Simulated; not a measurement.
# Strain and the band edges of Ta2O5

What does a small strain do to the gap and valleys of Ta2O5? The cell was relaxed beforehand at this level; its volume lies 2.4 % under that of the starting entry.

Main program and level: unnamed code; DFT PBEsol, scalar-relativistic, plane waves, PAW; PAW set soft_1.

**1. The starting structure**

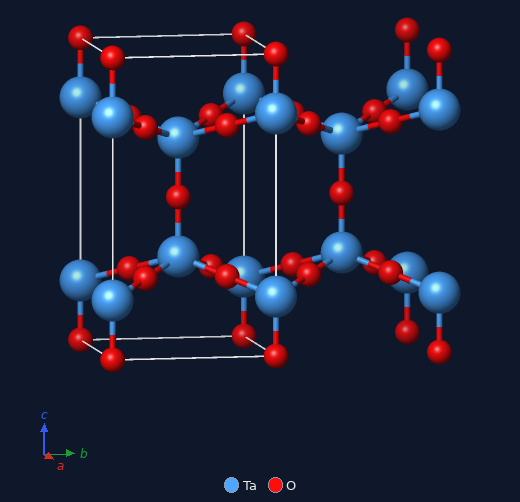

Start, viewed slightly off an axis; tantalum blue, oxygen red. 1×2×1 cells are drawn. This picture shows the conventional cell, with its axes. Some periodic images of atoms are drawn too.

**2. Tight relaxation**

The runs that follow take small differences, which need a base closer to rest than an ordinary relaxation gives.

Contents of input.yaml:

```yaml
crystal:
  lattice:
    - [-2.6205197899, 2.6205197899, 4.788347588]
    - [2.6205197899, -2.6205197899, 4.788347588]
    - [2.6205197899, 2.6205197899, -4.788347588]
  atoms:
    - { symbol: Ta, position: [0.1967549883, 0.1967549883, 0.0] }
    - { symbol: Ta, position: [0.8032450117, 0.8032450117, 0.0] }
    - { symbol: O, position: [0.0, 0.0, 0.0] }
    - { symbol: O, position: [0.5, 0.0, 0.0] }
    - { symbol: O, position: [0.0, 0.5, 0.0] }
    - { symbol: O, position: [0.0, 0.0, 0.5] }
    - { symbol: O, position: [0.5, 0.5, 0.5] }
kpoints:
  mp_grid: { grid: [6, 6, 6] }
hamiltonian:
  xc: pbesol
  pseudopotentials: { kind: paw, paw: { folder: soft_1 }, xc_functional: pbe }
scf:
  occupations: { method: fixed }
output:
  forces: true
  stress: true
  eigenvalues: true
basis:
  ecutwfc: 600.0
relax:
  adjacent_minimum: "off"
  f_tol: 0.001
  max_steps: 60
  cell: { stress_tol: 0.01 }
```

Command:

```console
$ dft run input.yaml --threads 8 --pin off --max-ram 16384MiB --backend cpu --events-out ev --progress --plain --runs-dir out
```

Numbers of over 12 decimals in the logs are rounded to 6 here.

What it wrote:

```text
Engine: dft, aarch64-unknown-linux-gnu
Pseudopotentials: kind: paw
Pseudopotential: Ta, paw, valence charge 13, recommended cutoff 420 eV (normal), soft_1/Ta.paw
Pseudopotential: O, paw, valence charge 6, recommended cutoff 420 eV (normal), soft_1/O.paw
Functional definition: PBEsol
  exchange = pbesol_x
  correlation = pbesol_c
Crystal: 7 atoms, lattice volume = 131.529 Å³
[...]
- [-2.6205197899, 2.6205197899, 4.788347588]
    - [2.6205197899, -2.6205197899, 4.788347588]
    - [2.6205197899, 2.6205197899, -4.788347588]
  atoms:
    - { symbol: Ta, position: [0.1967549883, 0.1967549883, 0.0] }
    - { symbol: Ta, position: [0.803245, 0.803245, 0.0] }
    - { symbol: O, position: [0.0, 0.0, 0.0] }
    - { symbol: O, position: [0.5, 0.0, 0.0] }
    - { symbol: O, position: [0.0, 0.5, 0.0] }
    - { symbol: O, position: [0.0, 0.0, 0.5] }
    - { symbol: O, position: [0.5, 0.5, 0.5] }
[key lines of the parts left out:]
SCF converged after 7 iterations
Free energy (F): -22425.452953 eV
Fermi energy:    4.268283 eV
P = ⅓ Tr σ = -0.0010 GPa (-0.010 kbar)
```

Elapsed: 4.9 s, on 8 threads of Arm Neoverse V1, shared host; peak memory 0.82 GiB.

Little changed from the start: no atom moved by 0.005 Å and no cell edge by 0.1 %.

This step gave:

```yaml
free_energy: -22425.4530 eV
pressure: -9.52e-4 GPa
energy_per_atom: -3203.6361 eV
volume_per_atom: 18.79 Å³/atom
vbm_k: 0, 0, 0
cbm_k: 0, 0, 0
gap_on_the_ground_state_mesh: 1.649 eV
direct_gap_on_the_ground_state_mesh: 1.649 eV
```

**3. Curvature at the band edges**

The curvature is taken from levels at small steps around each extremum, in 13 directions and at two step lengths.

input.yaml, the sections that differ from step 2:

```yaml
scf:
  occupations: { method: gaussian, width: 0.01 }
  n_extra_bands: 13
output:
  eigenvalues: true
  eigenstates:
    kpoints:
      - [0.0, 0.0, 0.0]
      - [-0.003336549, 0.003336549, 0.003336549]
      - [0.003336549, -0.003336549, 0.003336549]
      - [0.006096714, 0.006096714, -0.006096714]
      - [0.0, 0.0, 0.004718593]
      - [-0.004718593, 0.004718593, 0.0]
      - [0.001951731, 0.006670324, -0.001951731]
      - [-0.006670324, -0.001951731, 0.006670324]
      [... 151 more points cut here ...]
checkpoint:
  read: start.run
  write: ck
  compress: false
  write_wavefunctions: false
  write_every: 100000
# crystal, kpoints, hamiltonian, basis: as in step 2
# relax: removed
```

What it wrote:

```text
Warning: checkpoint.read: basis.xc_grid differs: saved 2, current 1 (points along each axis for each point of the dense box; where the key is left out runs that use forces, runs that use the stress, dielectric runs by a finite field, finite-displacement phonons, runs of phonons.displacement_patterns under a GGA or a meta-GGA, phonons by method: dfpt, dielectric runs by the response, runs on support functions, runs on [...]
[...]
--- Band table (eV; the first three rows and the last of 30) ---
  k-point 0: bands = [... 24 lower, 2.7779, 3.0799, 3.0799, 4.2683, 5.9174, 6.2415, 6.2415, 6.8995, ... 9 higher]
  k-point 1: bands = [... 24 lower, 2.4105, 2.4850, 2.7817, 3.9558, 6.2641, 6.7969, 7.0699, 7.1794, ... 9 higher]
  k-point 2: bands = [... 24 lower, 2.0373, 2.2206, 2.3198, 3.0171, 6.2847, 7.7111, 8.2437, 8.5733, ... 9 higher]
  k-point 29: bands = [... 24 lower, 2.7349, 3.0223, 3.0223, 4.2674, 6.0365, 8.1056, 8.1056, 9.1312, ... 9 higher]
[key lines of the parts left out:]
SCF converged after 2 iterations
Free energy (F): -22425.453441 eV
Fermi energy:    5.092830 eV
```

Wall time 9.4 s (8 threads); peak memory 1.1 GiB; 72 s of CPU time.

This step gave:

```yaml
free_energy: -22425.4534 eV
energy_per_atom: -3203.6362 eV
gap: 1.649 eV
least_direct_gap_at_the_extrema: 1.649 eV
```

Principal masses from central differences at 0.008 and 0.03 1/Å; none where several bands meet, where no mass tensor could be fitted or where the gap at the point is too small for a parabola. Band extrema:

```csv
band,point,k1,k2,k3,valleys in the zone,degeneracy,E - E_VBM (eV),direct gap there (eV),m1 (m_e),m2 (m_e),m3 (m_e),DOS mass of one valley (m_e),conductivity mass (m_e),non-parabolicity (1/eV)
conduction,Γ,0,0,0,1,1,1.649,1.649,0.269,0.269,5.64,0.742,0.394,-
conduction,X,0,0,-0.5,2,1,2.017,4.077,-,-,-,-,-,-
valence,Γ,0,0,0,1,1,0,1.649,-,-,-,-,-,-
```

The refined gap is 1.649 eV, within a few meV of the value on the ground-state mesh. Spin–orbit coupling is left out, and with these heavy atoms it can move the edges and change the masses.

**4. Strained cell: uniform, +0.5 %**

Uniform scaling of the cell gives the volume potentials and the stiffness against it.

The cell differs from the one that the last finished run ended in (a 6.055 → 6.085 Å, b 6.055 → 6.085 Å, c 6.055 → 6.085 Å).

Contents of input.yaml:

```yaml
crystal:
  lattice:
    - [-2.6336223888, 2.6336223888, 4.8122893259]
    - [2.6336223888, -2.6336223888, 4.8122893259]
    - [2.6336223888, 2.6336223888, -4.8122893259]
  atoms:
    - { symbol: Ta, position: [0.1967549883, 0.1967549883, 0.0] }
    - { symbol: Ta, position: [0.8032450117, 0.8032450117, 0.0] }
    - { symbol: O, position: [0.0, 0.0, 0.0] }
    - { symbol: O, position: [0.5, 0.0, 0.0] }
    - { symbol: O, position: [0.0, 0.5, 0.0] }
    - { symbol: O, position: [0.0, 0.0, 0.5] }
    - { symbol: O, position: [0.5, 0.5, 0.5] }
kpoints:
  mp_grid: { grid: [6, 6, 6] }
hamiltonian:
  xc: pbesol
  pseudopotentials: { kind: paw, paw: { folder: soft_1 }, xc_functional: pbe }
scf:
  occupations: { method: gaussian, width: 0.01 }
  n_extra_bands: 8
output:
  forces: true
  stress: true
  eigenvalues: true
  eigenstates:
    kpoints: [[0.0, 0.0, 0.0], [0.5, 0.5, 0.0], [0.0, 0.0, 0.5], [0.0, 0.0, 0.0]]
  write_potential: true
  volumetric_format: npy
basis:
  ecutwfc: 600.0
relax:
  adjacent_minimum: "off"
  f_tol: 0.002
  max_steps: 30
```

What it wrote:

```text
[...]
F+E_penalty+E_count = -22425.43790362 eV   max|allowed force component| = 1.785e-3 eV/Å
  atoms:
    - { symbol: Ta, position: [0.196807, 0.196807, 0] }
    - { symbol: Ta, position: [0.803193, 0.803193, 0] }
    - { symbol: O, position: [0, 0, 0] }
    - { symbol: O, position: [0.5, 0.0, 0.0] }
    - { symbol: O, position: [0.0, 0.5, 0.0] }
    - { symbol: O, position: [0.0, 0.0, 0.5] }
    - { symbol: O, position: [0.5, 0.5, 0.5] }
[key lines of the parts left out:]
SCF converged after 4 iterations
Free energy (F): -22425.437904 eV
Fermi energy:    4.921094 eV
P = ⅓ Tr σ = -2.3992 GPa (-23.992 kbar)
```

Elapsed: 6.8 s, on 8 threads; peak memory 0.83 GiB.

Hardly anything moved in the relaxation; the energy changed by under 0.2 meV an atom.

From the run's Fermi level; bands 1 to 28 are filled. Levels at the listed points:

```csv
k1,k2,k3,band 26 (eV),band 27 (eV),band 28 (eV),band 29 (eV),band 30 (eV),band 31 (eV)
0,0,0,-1.985,-1.985,-0.8133,0.8133,1.119,1.119
0.5,0.5,0,-3.014,-3.009,-2.849,1.164,3.022,3.104
0,0,0.5,-3.014,-3.009,-2.849,1.164,3.022,3.104
0,0,0,-1.985,-1.985,-0.8133,0.8133,1.119,1.119
```

The pressure is -2.40 GPa.

**5. Strained cell: uniform, -0.5 %**

The opposite sign, so that central differences cancel the even orders.

The cell differs from the one that the last finished run ended in (a 6.085 → 6.025 Å, b 6.085 → 6.025 Å, c 6.085 → 6.025 Å).

Changes to input.yaml since step 4:

```diff
@@ -2,5 +2,5 @@
   lattice:
-    - [-2.6336223888, 2.6336223888, 4.8122893259]
-    - [2.6336223888, -2.6336223888, 4.8122893259]
-    - [2.6336223888, 2.6336223888, -4.8122893259]
+    - [-2.607417191, 2.607417191, 4.7644058501]
+    - [2.607417191, -2.607417191, 4.7644058501]
+    - [2.607417191, 2.607417191, -4.7644058501]
   atoms:
```

What it wrote:

```text
[...]
Crystal: 7 atoms, lattice volume = 129.566 Å³
Basis set: ecut = 600 eV, 4243 PW (Γ), exchange–correlation on 100×100×100 points (8 copies of the dense FFT grid, shifted against one another)
Bands: 36, of which v1, the nominal top of the filled ones, is band 28 counted from 1 (27 counted from 0)
Symmetry: 16 space group operations
[...]
F+E_penalty+E_count = -22425.43743587 eV   max|allowed force component| = 5.850e-5 eV/Å
  atoms:
    - { symbol: Ta, position: [0.196704, 0.196704, 0] }
    - { symbol: Ta, position: [0.803296, 0.803296, 0] }
    - { symbol: O, position: [0, 0, 0] }
    - { symbol: O, position: [0.5, 0.0, 0.0] }
    - { symbol: O, position: [0.0, 0.5, 0.0] }
    - { symbol: O, position: [0.0, 0.0, 0.5] }
    - { symbol: O, position: [0.5, 0.5, 0.5] }
[key lines of the parts left out:]
SCF converged after 3 iterations
Free energy (F): -22425.437436 eV
Fermi energy:    5.267481 eV
P = ⅓ Tr σ = 2.5669 GPa (25.669 kbar)
```

It took 6.4 s on 8 threads; peak memory 0.83 GiB; 47 s of CPU time.

No atom moved by 0.005 Å in the relaxation.

From the run's Fermi level; bands 1 to 28 are filled. Levels at the listed points:

```csv
k1,k2,k3,band 26 (eV),band 27 (eV),band 28 (eV),band 29 (eV),band 30 (eV),band 31 (eV)
0,0,0,-2.041,-2.041,-0.8357,0.8357,1.179,1.179
0.5,0.5,0,-3.118,-3.03,-2.918,1.22,3.158,3.22
0,0,0.5,-3.118,-3.03,-2.918,1.22,3.158,3.22
0,0,0,-2.041,-2.041,-0.8357,0.8357,1.179,1.179
```

The pressure is 2.57 GPa.

**6. Strained cell: along x, +0.5 %**

A stretch along x gives the potentials and stresses for that axis.

The cell differs from the one that the last finished run ended in (a 6.025 → 6.061 Å, b 6.025 → 6.061 Å, c 6.025 → 6.061 Å, α 128.7 → 128.5°).

Changes to input.yaml since step 5:

```diff
@@ -2,5 +2,5 @@
   lattice:
-    - [-2.607417191, 2.607417191, 4.7644058501]
-    - [2.607417191, -2.607417191, 4.7644058501]
-    - [2.607417191, 2.607417191, -4.7644058501]
+    - [-2.6336223888, 2.6205197899, 4.788347588]
+    - [2.6336223888, -2.6205197899, 4.788347588]
+    - [2.6336223888, 2.6205197899, -4.788347588]
   atoms:
```

What it wrote:

```text
[...]
Crystal: 7 atoms, lattice volume = 132.186 Å³
Basis set: ecut = 600 eV, 4411 PW (Γ), exchange–correlation on 100×100×100 points (8 copies of the dense FFT grid, shifted against one another)
Bands: 36, of which v1, the nominal top of the filled ones, is band 28 counted from 1 (27 counted from 0)
Symmetry: 8 space group operations
[...]
F+E_penalty+E_count = -22425.45004826 eV   max|allowed force component| = 8.002e-4 eV/Å
  atoms:
    - { symbol: Ta, position: [0.197021, 0.197021, 0] }
    - { symbol: Ta, position: [0.802979, 0.802979, 0] }
    - { symbol: O, position: [0, 0, 0] }
    - { symbol: O, position: [0.5, 5.551115123125783e-17, 0.0] }
    - { symbol: O, position: [5.551115123125783e-17, 0.5, 0.0] }
    - { symbol: O, position: [-5.551115123125783e-17, -5.551115123125783e-17, 0.5] }
    - { symbol: O, position: [0.5, 0.5, 0.5] }
[key lines of the parts left out:]
SCF converged after 5 iterations
Free energy (F): -22425.450048 eV
Fermi energy:    5.033235 eV
P = ⅓ Tr σ = -0.8972 GPa (-8.972 kbar)
```

Run time: 9.5 s. Hardware: 8 threads; peak memory 0.9 GiB.

Hardly anything moved in the relaxation; the energy changed by under 0.2 meV an atom.

From the run's Fermi level; bands 1 to 28 are filled. Levels at the listed points:

```csv
k1,k2,k3,band 26 (eV),band 27 (eV),band 28 (eV),band 29 (eV),band 30 (eV),band 31 (eV)
0,0,0,-2.03,-1.977,-0.8235,0.8235,1.132,1.134
0.5,0.5,0,-3.041,-3.016,-2.868,1.178,3.065,3.131
0,0,0.5,-3.041,-3.016,-2.868,1.178,3.065,3.131
0,0,0,-2.03,-1.977,-0.8235,0.8235,1.132,1.134
```

**7. Strained cell: along x, -0.5 %**

The opposite sign, so that central differences cancel the even orders.

The cell differs from the one that the last finished run ended in (α 128.5 → 128.9°, γ 75.6 → 75.3°; other edges change by under 0.2 %).

Changes to input.yaml since step 6:

```diff
@@ -2,5 +2,5 @@
   lattice:
-    - [-2.6336223888, 2.6205197899, 4.788347588]
-    - [2.6336223888, -2.6205197899, 4.788347588]
-    - [2.6336223888, 2.6205197899, -4.788347588]
+    - [-2.607417191, 2.6205197899, 4.788347588]
+    - [2.607417191, -2.6205197899, 4.788347588]
+    - [2.607417191, 2.6205197899, -4.788347588]
   atoms:
```

What it wrote:

```text
[...]
Crystal: 7 atoms, lattice volume = 130.871 Å³
Basis set: ecut = 600 eV, 4347 PW (Γ), exchange–correlation on 100×100×100 points (8 copies of the dense FFT grid, shifted against one another)
Bands: 36, of which v1, the nominal top of the filled ones, is band 28 counted from 1 (27 counted from 0)
Symmetry: 8 space group operations
[...]
F+E_penalty+E_count = -22425.45002709 eV   max|allowed force component| = 7.837e-4 eV/Å
  atoms:
    - { symbol: Ta, position: [0.196487, 0.196487, 0] }
    - { symbol: Ta, position: [0.803513, 0.803513, 0] }
    - { symbol: O, position: [0, 0, 0] }
    - { symbol: O, position: [0.5, 0.0, 0.0] }
    - { symbol: O, position: [0.0, 0.5, 0.0] }
    - { symbol: O, position: [0.0, 0.0, 0.5] }
    - { symbol: O, position: [0.5, 0.5, 0.5] }
[key lines of the parts left out:]
SCF converged after 5 iterations
Free energy (F): -22425.450027 eV
Fermi energy:    5.153371 eV
P = ⅓ Tr σ = 0.9159 GPa (9.159 kbar)
```

The job ended after 9.8 s (8 threads; peak memory 0.89 GiB; 74 s of CPU time).

No atom moved by 0.005 Å in the relaxation.

From the run's Fermi level; bands 1 to 28 are filled. Levels at the listed points:

```csv
k1,k2,k3,band 26 (eV),band 27 (eV),band 28 (eV),band 29 (eV),band 30 (eV),band 31 (eV)
0,0,0,-2.05,-1.996,-0.8249,0.8249,1.163,1.165
0.5,0.5,0,-3.086,-3.03,-2.901,1.205,3.114,3.193
0,0,0.5,-3.086,-3.03,-2.901,1.205,3.114,3.193
0,0,0,-2.05,-1.996,-0.8249,0.8249,1.163,1.165
```

**8. Strained cell: along z, +0.5 %**

A stretch along z gives the potentials and stresses for that axis.

The cell differs from the one that the last finished run ended in (a 6.049 → 6.074 Å, b 6.049 → 6.074 Å, c 6.049 → 6.074 Å, β 128.7 → 128.9°).

Changes to input.yaml since step 7:

```diff
@@ -2,5 +2,5 @@
   lattice:
-    - [-2.607417191, 2.6205197899, 4.788347588]
-    - [2.607417191, -2.6205197899, 4.788347588]
-    - [2.607417191, 2.6205197899, -4.788347588]
+    - [-2.6205197899, 2.6205197899, 4.8122893259]
+    - [2.6205197899, -2.6205197899, 4.8122893259]
+    - [2.6205197899, 2.6205197899, -4.8122893259]
   atoms:
```

What it wrote:

```text
[...]
Crystal: 7 atoms, lattice volume = 132.186 Å³
Basis set: ecut = 600 eV, 4403 PW (Γ), exchange–correlation on 100×100×100 points (8 copies of the dense FFT grid, shifted against one another)
Bands: 36, of which v1, the nominal top of the filled ones, is band 28 counted from 1 (27 counted from 0)
Symmetry: 16 space group operations
[...]
atoms:
    - { symbol: Ta, position: [0.196278, 0.196278, 0] }
    - { symbol: Ta, position: [0.803722, 0.803722, 0] }
    - { symbol: O, position: [0, 0, 0] }
    - { symbol: O, position: [0.5, -2.7755575615628914e-17, 0.0] }
    - { symbol: O, position: [-2.7755575615628914e-17, 0.5, 0.0] }
    - { symbol: O, position: [2.7755575615628914e-17, 2.7755575615628914e-17, 0.5] }
    - { symbol: O, position: [0.5, 0.5, 0.5] }
[key lines of the parts left out:]
SCF converged after 5 iterations
Free energy (F): -22425.451249 eV
Fermi energy:    5.040102 eV
P = ⅓ Tr σ = -0.6640 GPa (-6.640 kbar)
```

It took 6.8 s on 8 threads; peak memory 0.83 GiB.

(Continued in part 2 of 2.)

[Launcher and loader lines and one remark on files are left out of these logs.]

[Logs are printed without paths, hosts, clocks, repeated set-up lines and the standing remarks that a program may print on its own settings, such as how far it seeks lower states.]

[Hosts, paths, dates, database ids (printed as entryN), source tags and the programs' standing remarks are cut or masked in the printed files.]
